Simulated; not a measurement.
**EuAl2Ga2: magnetic states**

The task, for EuAl2Ga2: compare magnetic states; the runs are relaxing the atoms and single point.

Computed with an electronic-structure code (DFT PBEsol+U, scalar-relativistic, plane waves, PAW, unless a step's input says otherwise).

**Experimental background.**

EuGa₂Al₂ (tetragonal, I4/mmm): measured structure and magnetism

Q: What are the cell dimensions?
A: Single-crystal X-ray diffraction at 90 K gives a = 4.3301 ± 0.0007 Å, c = 10.9253 ± 0.0017 Å and a conventional cell volume of 204.85 ± 0.07 Å³ [1]. The flux-grown crystal belongs to the series Eu(Ga₁₋ₓAlₓ)₄, with x = 0.50 from microprobe analysis [1]. Thermal expansion and zero-point motion make this cell slightly larger than a static one.

Q: Where do the Al and Ga atoms sit?
A: The structure is described as an ordered BaAl₄ type, with Al on 4d and Ga on 4e [1].

Q: At what temperature does magnetic order set in?
A: Specific heat gives 19.0 K [1], and a mean-field fit to the neutron peak intensity gives 19.5 ± 0.2 K [2]. Magnetisation gives somewhat lower values, 17.4 K with the field in the ab plane and 18.4 K with the field along c [1].

Q: What is the magnetic order in zero field?
A: Neutron diffraction on flux-grown crystals shows an incommensurate cycloid at 5 K, with moments in the ac plane, and a helix at 17 K, with moments in the bc plane [2]. Both propagate along a*, with q near (0.2, 0, 0) [2], so the period is about five cells.

Q: How large is the europium moment?
A: Magnetisation at 1.8 K saturates at 7 μB per Eu²⁺, as expected for J = 7/2 [1]. This is the field-aligned moment.

Sources

[1] "Charge density wave behavior and order-disorder in the antiferromagnetic metallic series Eu(Ga_1-xAl_x)_4" (2018, arXiv:1804.02076)
[2] "Incommensurate magnetic orders and topological Hall effect in the square-net centrosymmetric EuGa$_2$Al$_2$ system" (2021, arXiv:2110.11935)

The runs below aren't set against these values.

**1. The structure to begin with**

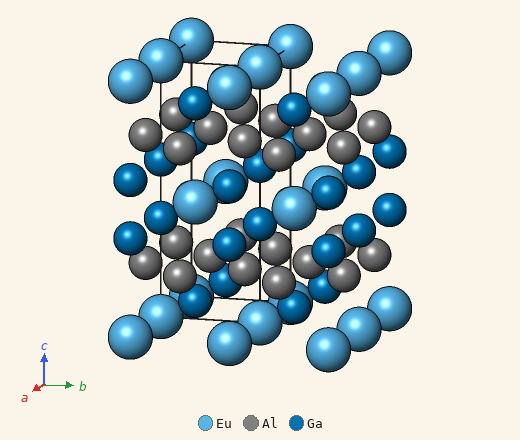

The starting structure, seen slightly off an axis (europium blue, aluminium grey, gallium blue). 2×2×1 cells are drawn. Atoms on the faces are drawn again on the opposite ones.

Structure file:

```
CELL_PARAMETERS angstrom
4.33010 0.00000 0.00000
0.00000 4.33010 0.00000
0.00000 0.00000 10.92530
ATOMIC_POSITIONS crystal
Eu 0.00000 0.00000 0.00000
Eu 0.50000 0.50000 0.50000
Al 0.00000 0.50000 0.25000
Al 0.50000 0.00000 0.25000
Al 0.50000 0.00000 0.75000
Al 0.00000 0.50000 0.75000
Ga 0.00000 0.00000 0.38600
Ga 0.00000 0.00000 0.61400
Ga 0.50000 0.50000 0.88600
Ga 0.50000 0.50000 0.11400
```

**2. Relaxing the atoms: EuAl2Ga2, moments ++**

Contents of input.yaml:

```yaml
crystal:
  lattice:
    - [4.3301, 0.0, 0.0]
    - [0.0, 4.3301, 0.0]
    - [0.0, 0.0, 10.9253]
  atoms:
    - { symbol: Eu, position: [0.0, 0.0, 0.0], spin: 7.0 }
    - { symbol: Eu, position: [0.5, 0.5, 0.5], spin: 7.0 }
    - { symbol: Al, position: [0.0, 0.5, 0.25] }
    - { symbol: Al, position: [0.5, 0.0, 0.25] }
    - { symbol: Al, position: [0.5, 0.0, 0.75] }
    - { symbol: Al, position: [0.0, 0.5, 0.75] }
    - { symbol: Ga, position: [0.0, 0.0, 0.386] }
    - { symbol: Ga, position: [0.0, 0.0, 0.614] }
    - { symbol: Ga, position: [0.5, 0.5, 0.886] }
    - { symbol: Ga, position: [0.5, 0.5, 0.114] }
magnetization:
  spin_polarized: true
scf:
  occupations: { method: gaussian, width: 0.05 }
output:
  forces: true
  stress: true
  eigenvalues: true
  populations: true
  write_density: true
  write_potential: true
  elf: true
  volumetric_format: npy
hamiltonian:
  xc: pbesol
  hubbard: [{ species: Eu, l: f, u_eff: 4 }]
relax:
  f_tol: 0.005
  max_steps: 60
kpoints:
  mp_grid: { grid: [16, 16, 6] }
```

Launch:

```sh
> dft run input.yaml --threads 8 --pin off --max-ram 32768MiB --backend cpu --events-out ev --progress --plain --runs-dir out
```

Log (excerpt; [...] marks lines left out):

```text
Warning: output.stress: scf.convergence.dr2_threshold = 2.5e-8 eV (the default of a walk held to its f_tol) is looser than the 1e-9 eV advised for a printed stress (1e-10 eV for each atom of the cell: 10). What an SCF threshold leaves in a stress goes as its square root, and in the free [...]
Warning: RAYON_NUM_THREADS=8 ignored (pool sized by the plan → 8); use --threads N
Eu: projections on atomic orbitals take those of the free atom [Kr 4d10] 4f7 5s2 5p6 5d0 6s2, of charge +0.00 (hamiltonian.pseudopotentials.projection_atoms); the dataset's partial waves leave at most 1.0e-3 of an orbital's norm unspanned inside its sphere
Al: projections on atomic orbitals take those of the free atom [Ne] 3s2 3p1, of charge +0.00 (hamiltonian.pseudopotentials.projection_atoms); the dataset's partial waves leave at most 3.3e-8 of an orbital's norm unspanned inside its sphere
Ga: projections on atomic orbitals take those of the free atom [Ar] 3d10 4s2 4p1, of charge +0.00 (hamiltonian.pseudopotentials.projection_atoms); the dataset's partial waves leave at most 1.1e-6 of an orbital's norm unspanned inside its sphere
[...]
Pseudopotentials: kind: paw
Pseudopotential: Eu, paw, valence charge 17, recommended cutoff 420 eV (normal), Eu.paw
Pseudopotential: Al, paw, valence charge 3, recommended cutoff 420 eV (normal), Al.paw
Pseudopotential: Ga, paw, valence charge 13, recommended cutoff 420 eV (normal), Ga.paw
Functional definition: PBEsol
[...]
Crystal: 10 atoms, lattice volume = 204.847 Å³
Basis set: ecut = 420 eV, 3981 PW (Γ), exchange–correlation on 60×60×150 points (8 copies of the dense FFT grid, shifted against one another)
[...]
WARN: a single-point calculation of the run's input, under the relaxation's own `scf.mixing.negative_modes` where the relaxation goes by `scf.lower_state_search: light` itself or types `scf.max_iter`, was made at the relaxed geometry, from the atoms, in 13 SCF iterations in all. It [...]
Spin contamination: 0.0831 ħ² per cell (⟨S²⟩ above its minimum at these occupations)
[...]
Free energy (F): -34403.760171 eV
[...]
E sigma→0 (E₀):  -34403.758656 eV
Entropy (-TS):   -0.003032 eV (-0.303 meV/atom)
Fermi energy:    9.903330 eV
[...]
--- Forces (eV/Å), atoms counted from 1 ---
[...]
--- Stress (GPa, compression-positive) ---
       -2.261561      -0.000000       0.000000
       -0.000000      -2.261561       0.000000
        0.000000       0.000000      -1.657633
  P = ⅓ Tr σ = -2.0603 GPa (-20.603 kbar)
--- Band table (eV; the first three rows and the last of 360) ---
[...]
--- Relaxed structure (3 steps of the walk, 3 accepted, 0 SCFs on fresh bases) ---
  F+E_penalty+E_count = -34403.76017140 eV   max|allowed force component| = 2.884e-5 eV/Å
  atoms:
    - { symbol: Eu, position: [2.2846956089975686e-36, -1.598418220743546e-36, 7.939019871201739e-21] }
    - { symbol: Eu, position: [0.5, 0.5, 0.49999999999999994] }
    - { symbol: Al, position: [1.5028606097208343e-36, 0.5, 0.24999999999999997] }
    - { symbol: Al, position: [0.5, 1.3899288876030836e-37, 0.24999999999999997] }
    - { symbol: Al, position: [0.5, 7.470867770866576e-37, 0.75] }
    - { symbol: Al, position: [2.110954498047183e-36, 0.5, 0.75] }
    - { symbol: Ga, position: [-2.580055497613224e-36, 6.1678094387386835e-37, 0.38575617699075726] }
    - { symbol: Ga, position: [-8.426443881093695e-37, -3.8223044409084795e-37, 0.6142438230092427] }
    - { symbol: Ga, position: [0.5, 0.5, 0.8857561769907574] }
    - { symbol: Ga, position: [0.5, 0.5, 0.11424382300924271] }
--- Löwdin populations: 10 sites ---
  site symbol       q [e]    m [muB]
     0     Eu     16.7939     7.1133
     1     Eu     16.7939     7.1133
     2     Al      2.7016    -0.0183
     3     Al      2.7016    -0.0183
     4     Al      2.7016    -0.0183
     5     Al      2.7016    -0.0183
     6     Ga     13.3568    -0.0248
     7     Ga     13.3568    -0.0248
     8     Ga     13.3568    -0.0248
     9     Ga     13.3568    -0.0248
  spilling = 0.001824 (of n_electrons = 98.000000)
```

Wall time 1.9 min (8 threads of Intel Xeon 6975P-C (Granite Rapids), shared host); peak memory 4.7 GiB.

Relaxation path:

| step | energy from step 1 (eV/cell) | largest force component (eV/Å) |
| --- | --- | --- |
| 1 | 0.0000 | 0.0361 |
| 2 | -0.0002 | 0.0087 |
| 3 | -0.0002 | 0.0000 |
| 3 | -0.0002 | 0.0000 |

Step 1 is the start.

By site:

| atom | moment in the atom's sphere (μB) | Löwdin electrons |
| --- | --- | --- |
| Eu1 | 6.90 | 16.79 |
| Eu2 | 6.90 | 16.79 |
| Al3 | -0.01 | 2.70 |
| Al4 | -0.01 | 2.70 |
| Al5 | -0.01 | 2.70 |
| Al6 | -0.01 | 2.70 |
| Ga7 | -0.01 | 13.36 |
| Ga8 | -0.01 | 13.36 |
| Ga9 | -0.01 | 13.36 |
| Ga10 | -0.01 | 13.36 |

The Löwdin counts miss 0.18 of the 98 electrons, which the atomic orbitals do not span, so they are no charges.

**3. Single point**

It takes the final geometry of step 2: starting moments are set anew.

Contents of input.yaml:

```yaml
crystal:
  lattice:
    - [4.3301, 0.0, 0.0]
    - [0.0, 4.3301, 0.0]
    - [0.0, 0.0, 10.9253]
  atoms:
    - { symbol: Eu, position: [0.0, 0.0, 0.0], spin: 7.0 }
    - { symbol: Eu, position: [0.5, 0.5, 0.5], spin: 7.0 }
    - { symbol: Al, position: [0.0, 0.5, 0.25] }
    - { symbol: Al, position: [0.5, 0.0, 0.25] }
    - { symbol: Al, position: [0.5, 0.0, 0.75] }
    - { symbol: Al, position: [0.0, 0.5, 0.75] }
    - { symbol: Ga, position: [0.0, 0.0, 0.385756177] }
    - { symbol: Ga, position: [0.0, 0.0, 0.614243823] }
    - { symbol: Ga, position: [0.5, 0.5, 0.885756177] }
    - { symbol: Ga, position: [0.5, 0.5, 0.114243823] }
magnetization:
  spin_polarized: true
scf:
  occupations: { method: gaussian, width: 0.05 }
  convergence: { dr2_threshold: 1.0e-09 }
output:
  eigenvalues: true
  populations: true
hamiltonian:
  xc: pbesol
  hubbard: [{ species: Eu, l: f, u_eff: 4 }]
kpoints:
  mp_grid: { grid: [16, 16, 6] }
```

Launch:

```sh
> dft run input.yaml --threads 8 --pin off --max-ram 32768MiB --backend cpu --events-out ev --progress --plain --runs-dir out
```

Log (excerpt; [...] marks lines left out):

```text
Warning: RAYON_NUM_THREADS=8 ignored (pool sized by the plan → 8); use --threads N
Eu: projections on atomic orbitals take those of the free atom [Kr 4d10] 4f7 5s2 5p6 5d0 6s2, of charge +0.00 (hamiltonian.pseudopotentials.projection_atoms); the dataset's partial waves leave at most 1.0e-3 of an orbital's norm unspanned inside its sphere
Al: projections on atomic orbitals take those of the free atom [Ne] 3s2 3p1, of charge +0.00 (hamiltonian.pseudopotentials.projection_atoms); the dataset's partial waves leave at most 3.3e-8 of an orbital's norm unspanned inside its sphere
Ga: projections on atomic orbitals take those of the free atom [Ar] 3d10 4s2 4p1, of charge +0.00 (hamiltonian.pseudopotentials.projection_atoms); the dataset's partial waves leave at most 1.1e-6 of an orbital's norm unspanned inside its sphere
[...]
Pseudopotentials: kind: paw
[...]
SCF converged after 17 iterations (8 of them in the search for the orbital order of the open f shells)
Magnetization: 14.0588 μB (56.0294 up, 41.9706 down)
Absolute magnetization: 14.4263 μB (∫|ρ↑−ρ↓|, with the PAW one-centre terms)
Spin contamination: 0.0831 ħ² per cell (⟨S²⟩ above its minimum at these occupations)
[...]
Free energy (F): -34403.760152 eV
[...]
E sigma→0 (E₀):  -34403.758636 eV
Entropy (-TS):   -0.003032 eV (-0.303 meV/atom)
Fermi energy:    9.903326 eV
[...]
--- Band table (eV; the first three rows and the last of 360) ---
[...]
Occupation matrices written to <dir>
--- Löwdin populations: 10 sites ---
  site symbol       q [e]    m [muB]
     0     Eu     16.7939     7.1134
     1     Eu     16.7939     7.1134
     2     Al      2.7016    -0.0183
     3     Al      2.7016    -0.0183
     4     Al      2.7016    -0.0183
     5     Al      2.7016    -0.0183
     6     Ga     13.3568    -0.0248
     7     Ga     13.3568    -0.0248
     8     Ga     13.3568    -0.0248
     9     Ga     13.3568    -0.0248
  spilling = 0.001824 (of n_electrons = 98.000000)
```

Run time: 72 s. Hardware: 8 threads of Intel Xeon 6975P-C (Granite Rapids), shared host; peak memory 4.4 GiB.

By site:

| atom | moment in the atom's sphere (μB) | Löwdin electrons |
| --- | --- | --- |
| Eu1 | 6.90 | 16.79 |
| Eu2 | 6.90 | 16.79 |
| Al3 | -0.01 | 2.70 |
| Al4 | -0.01 | 2.70 |
| Al5 | -0.01 | 2.70 |
| Al6 | -0.01 | 2.70 |
| Ga7 | -0.01 | 13.36 |
| Ga8 | -0.01 | 13.36 |
| Ga9 | -0.01 | 13.36 |
| Ga10 | -0.01 | 13.36 |

The Löwdin counts miss 0.18 of the 98 electrons, which the atomic orbitals do not span, so they are no charges.

**4. Single point: moments +−**

It takes the final geometry of step 2: starting moments are set anew.

input.yaml: that of step 3 with these lines changed.

```diff
@@ -7,3 +7,3 @@
     - { symbol: Eu, position: [0.0, 0.0, 0.0], spin: 7.0 }
-    - { symbol: Eu, position: [0.5, 0.5, 0.5], spin: 7.0 }
+    - { symbol: Eu, position: [0.5, 0.5, 0.5], spin: -7.0 }
     - { symbol: Al, position: [0.0, 0.5, 0.25] }
```

Launch:

```sh
> dft run input.yaml --threads 8 --pin off --max-ram 32768MiB --backend cpu --events-out ev --progress --plain --runs-dir out
```

Log (excerpt; [...] marks lines left out):

```text
Warning: RAYON_NUM_THREADS=8 ignored (pool sized by the plan → 8); use --threads N
Eu: projections on atomic orbitals take those of the free atom [Kr 4d10] 4f7 5s2 5p6 5d0 6s2, of charge +0.00 (hamiltonian.pseudopotentials.projection_atoms); the dataset's partial waves leave at most 1.0e-3 of an orbital's norm unspanned inside its sphere
Al: projections on atomic orbitals take those of the free atom [Ne] 3s2 3p1, of charge +0.00 (hamiltonian.pseudopotentials.projection_atoms); the dataset's partial waves leave at most 3.3e-8 of an orbital's norm unspanned inside its sphere
Ga: projections on atomic orbitals take those of the free atom [Ar] 3d10 4s2 4p1, of charge +0.00 (hamiltonian.pseudopotentials.projection_atoms); the dataset's partial waves leave at most 1.1e-6 of an orbital's norm unspanned inside its sphere
[...]
Pseudopotentials: kind: paw
[...]
Magnetization: 0.0000 μB (49.0000 up, 49.0000 down)
Absolute magnetization: 14.3696 μB (∫|ρ↑−ρ↓|, with the PAW one-centre terms)
Spin contamination: 7.0701 ħ² per cell (⟨S²⟩ above its minimum at these occupations)
[...]
Free energy (F): -34403.758141 eV
[...]
E sigma→0 (E₀):  -34403.756445 eV
Entropy (-TS):   -0.003392 eV (-0.339 meV/atom)
Fermi energy:    9.897007 eV
[...]
--- Band table (eV; the first three rows and the last of 360) ---
[...]
Occupation matrices written to <dir>
--- Löwdin populations: 10 sites ---
  site symbol       q [e]    m [muB]
     0     Eu     16.7943     7.1080
     1     Eu     16.7943    -7.1080
     2     Al      2.7018    -0.0000
     3     Al      2.7018    -0.0000
     4     Al      2.7018    -0.0000
     5     Al      2.7018    -0.0000
     6     Ga     13.3563     0.0050
     7     Ga     13.3563     0.0050
     8     Ga     13.3563    -0.0050
     9     Ga     13.3563    -0.0050
  spilling = 0.001829 (of n_electrons = 98.000000)
```

It took 73 s on 8 threads of Intel Xeon 6975P-C (Granite Rapids), shared host; peak memory 4.4 GiB.

By site:

| atom | moment in the atom's sphere (μB) | Löwdin electrons |
| --- | --- | --- |
| Eu1 | 6.90 | 16.79 |
| Eu2 | -6.90 | 16.79 |
| Al3 | 0.00 | 2.70 |
| Al4 | 0.00 | 2.70 |
| Al5 | 0.00 | 2.70 |
| Al6 | 0.00 | 2.70 |
| Ga7 | 0.00 | 13.36 |
| Ga8 | 0.00 | 13.36 |
| Ga9 | 0.00 | 13.36 |
| Ga10 | 0.00 | 13.36 |

The Löwdin counts miss 0.18 of the 98 electrons, which the atomic orbitals do not span, so they are no charges.

**5. Single point: moments +−+−**

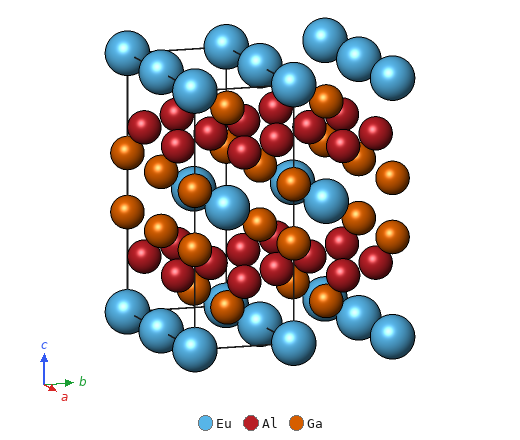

The structure of this step (europium blue, aluminium red, gallium orange).

It takes the final geometry of step 2: a supercell is built; starting moments are set anew.

Contents of input.yaml:

```yaml
crystal:
  lattice:
    - [8.6602, 0.0, 0.0]
    - [0.0, 4.3301, 0.0]
    - [0.0, 0.0, 10.9253]
  atoms:
    - { symbol: Eu, position: [0.0, 0.0, 0.0], spin: 7.0 }
    - { symbol: Eu, position: [0.5, 0.0, 0.0], spin: -7.0 }
    - { symbol: Eu, position: [0.25, 0.5, 0.5], spin: 7.0 }
    - { symbol: Eu, position: [0.75, 0.5, 0.5], spin: -7.0 }
    - { symbol: Al, position: [0.0, 0.5, 0.25] }
    - { symbol: Al, position: [0.5, 0.5, 0.25] }
    - { symbol: Al, position: [0.25, 0.0, 0.25] }
    - { symbol: Al, position: [0.75, 0.0, 0.25] }
    - { symbol: Al, position: [0.25, 0.0, 0.75] }
    - { symbol: Al, position: [0.75, 0.0, 0.75] }
    - { symbol: Al, position: [0.0, 0.5, 0.75] }
    - { symbol: Al, position: [0.5, 0.5, 0.75] }
    - { symbol: Ga, position: [0.0, 0.0, 0.385756177] }
    - { symbol: Ga, position: [0.5, 0.0, 0.385756177] }
    - { symbol: Ga, position: [0.0, 0.0, 0.614243823] }
    - { symbol: Ga, position: [0.5, 0.0, 0.614243823] }
    - { symbol: Ga, position: [0.25, 0.5, 0.885756177] }
    - { symbol: Ga, position: [0.75, 0.5, 0.885756177] }
    - { symbol: Ga, position: [0.25, 0.5, 0.114243823] }
    - { symbol: Ga, position: [0.75, 0.5, 0.114243823] }
magnetization:
  spin_polarized: true
scf:
  occupations: { method: gaussian, width: 0.05 }
  convergence: { dr2_threshold: 1.0e-09 }
output:
  eigenvalues: true
  populations: true
  write_density: true
  write_potential: true
  elf: true
  volumetric_format: npy
hamiltonian:
  xc: pbesol
  hubbard: [{ species: Eu, l: f, u_eff: 4 }]
kpoints:
  mp_grid: { grid: [8, 16, 6] }
```

Launch:

```sh
> dft run input.yaml --threads 8 --pin off --max-ram 32768MiB --backend cpu --events-out ev --progress --plain --runs-dir out
```

Log (excerpt; [...] marks lines left out):

```text
Warning: RAYON_NUM_THREADS=8 ignored (pool sized by the plan → 8); use --threads N
Eu: projections on atomic orbitals take those of the free atom [Kr 4d10] 4f7 5s2 5p6 5d0 6s2, of charge +0.00 (hamiltonian.pseudopotentials.projection_atoms); the dataset's partial waves leave at most 1.0e-3 of an orbital's norm unspanned inside its sphere
Al: projections on atomic orbitals take those of the free atom [Ne] 3s2 3p1, of charge +0.00 (hamiltonian.pseudopotentials.projection_atoms); the dataset's partial waves leave at most 3.3e-8 of an orbital's norm unspanned inside its sphere
Ga: projections on atomic orbitals take those of the free atom [Ar] 3d10 4s2 4p1, of charge +0.00 (hamiltonian.pseudopotentials.projection_atoms); the dataset's partial waves leave at most 1.1e-6 of an orbital's norm unspanned inside its sphere
[...]
Pseudopotentials: kind: paw
[...]
Free energy (F): -68807.505893 eV
[...]
E sigma→0 (E₀):  -68807.502554 eV
Entropy (-TS):   -0.006678 eV (-0.334 meV/atom)
Fermi energy:    9.898706 eV
[...]
--- Band table (eV; the first three rows and the last of 360) ---
[...]
Occupation matrices written to <dir>
--- Löwdin populations: 20 sites ---
  site symbol       q [e]    m [muB]
     0     Eu     16.7944     7.1013
     1     Eu     16.7944    -7.1013
     2     Eu     16.7944     7.1013
     3     Eu     16.7944    -7.1013
     4     Al      2.7011     0.0045
     5     Al      2.7011    -0.0045
     6     Al      2.7011     0.0045
     7     Al      2.7011    -0.0045
     8     Al      2.7011     0.0045
     9     Al      2.7011    -0.0045
    10     Al      2.7011     0.0045
    11     Al      2.7011    -0.0045
    12     Ga     13.3570     0.0074
    13     Ga     13.3570    -0.0074
    14     Ga     13.3570     0.0074
    15     Ga     13.3570    -0.0074
    16     Ga     13.3570     0.0074
    17     Ga     13.3570    -0.0074
    18     Ga     13.3570     0.0074
    19     Ga     13.3570    -0.0074
  spilling = 0.001827 (of n_electrons = 196.000000)
```

Wall time 6.1 min (8 threads of Intel Xeon 6975P-C (Granite Rapids), shared host); peak memory 15 GiB.

Per atom:

| atom | moment in the atom's sphere (μB) | Löwdin electrons |
| --- | --- | --- |
| Eu1 | 6.90 | 16.79 |
| Eu2 | -6.90 | 16.79 |
| Eu3 | 6.90 | 16.79 |
| Eu4 | -6.90 | 16.79 |
| Al5 | 0.00 | 2.70 |
| Al6 | 0.00 | 2.70 |
| Al7 | 0.00 | 2.70 |
| Al8 | 0.00 | 2.70 |
| Al9 | 0.00 | 2.70 |
| Al10 | 0.00 | 2.70 |
| Al11 | 0.00 | 2.70 |
| Al12 | 0.00 | 2.70 |
| Ga13 | 0.00 | 13.36 |
| Ga14 | 0.00 | 13.36 |
| Ga15 | 0.00 | 13.36 |
| Ga16 | 0.00 | 13.36 |
| Ga17 | 0.00 | 13.36 |
| Ga18 | 0.00 | 13.36 |
| Ga19 | 0.00 | 13.36 |
| Ga20 | 0.00 | 13.36 |

The Löwdin counts miss 0.36 of the 196 electrons, which the atomic orbitals do not span, so they are no charges.

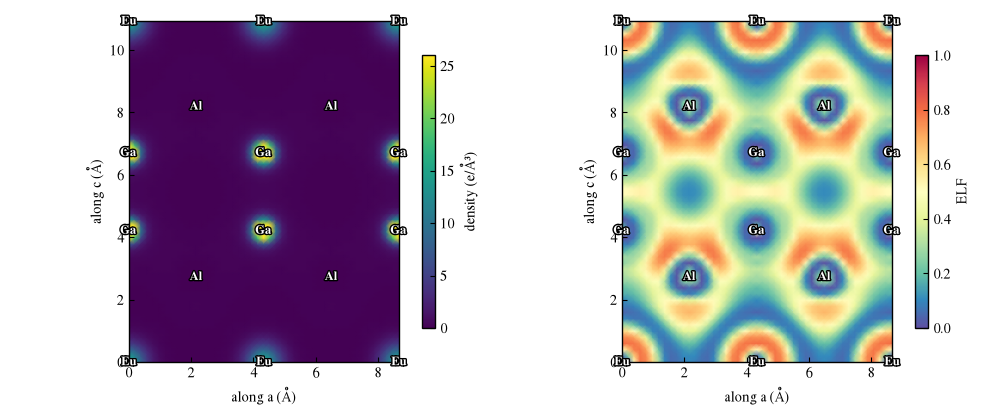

Density (left) and ELF (right) in a lattice plane of the grid's cell (edges 8.66 and 10.93 Å, at 0.000 of the third edge), which holds Eu and Al and Ga. Only atoms in the plane are labelled; the density scale stops at 26.00 e/Å³. Both are smooth fields of the valence electrons: close to the nuclei they are not physical.

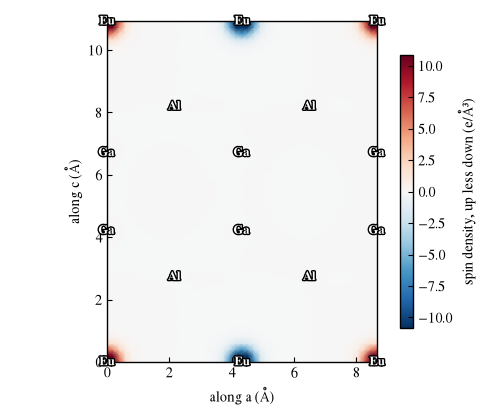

Spin density in a lattice plane of the grid's cell (edges 8.66 and 10.93 Å, at 0.000 of the third edge), which holds Eu and Al and Ga.

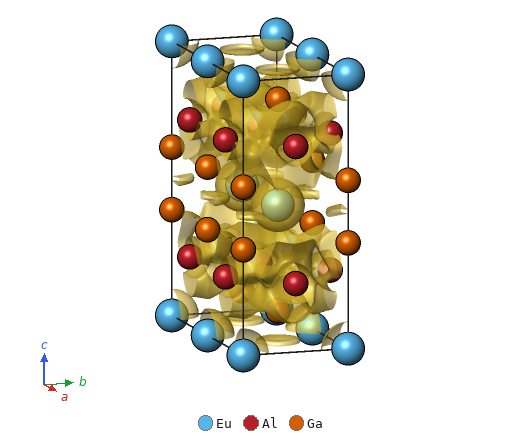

Surface of ELF = 0.51, drawn in one cell.

Outside the cores ELF peaks at 0.78 on the Al–Ga line, 1.1 Å from Al; 0.57 between the atoms, 1.3 Å from Ga; 0.56 on the Ga–Ga line, 1.2 Å from Ga.

**6. The runs side by side**

| step | k mesh | volume (Å³/atom) | pressure (GPa) | energy above the lowest (meV/atom) | gap on the mesh (eV) | moment (μB/cell) | largest site moment (μB) | time |
| --- | --- | --- | --- | --- | --- | --- | --- | --- |
| 2 | 16×16×6 | 20.48 | -2.1 | 0.0 | 0.00 | 14.06 | 6.90 | 1.9 min |
| 3 | 16×16×6 | 20.48 | n/a | 0.0 | 0.00 | 14.06 | 6.90 | 72 s |
| 4 | 16×16×6 | 20.48 | n/a | 0.2 | 0.00 | 0.00 | 6.90 | 73 s |
| 5 | 8×16×6 | 20.48 | n/a | 0.7 | 0.00 | 0.00 | 6.90 | 6.1 min |

The two lowest states with PBEsol+U (U: Eu 4 eV) lie within 0.3 meV/atom. The magnetic state reached may not be the lowest one. Spin-orbit coupling is left out for Eu.
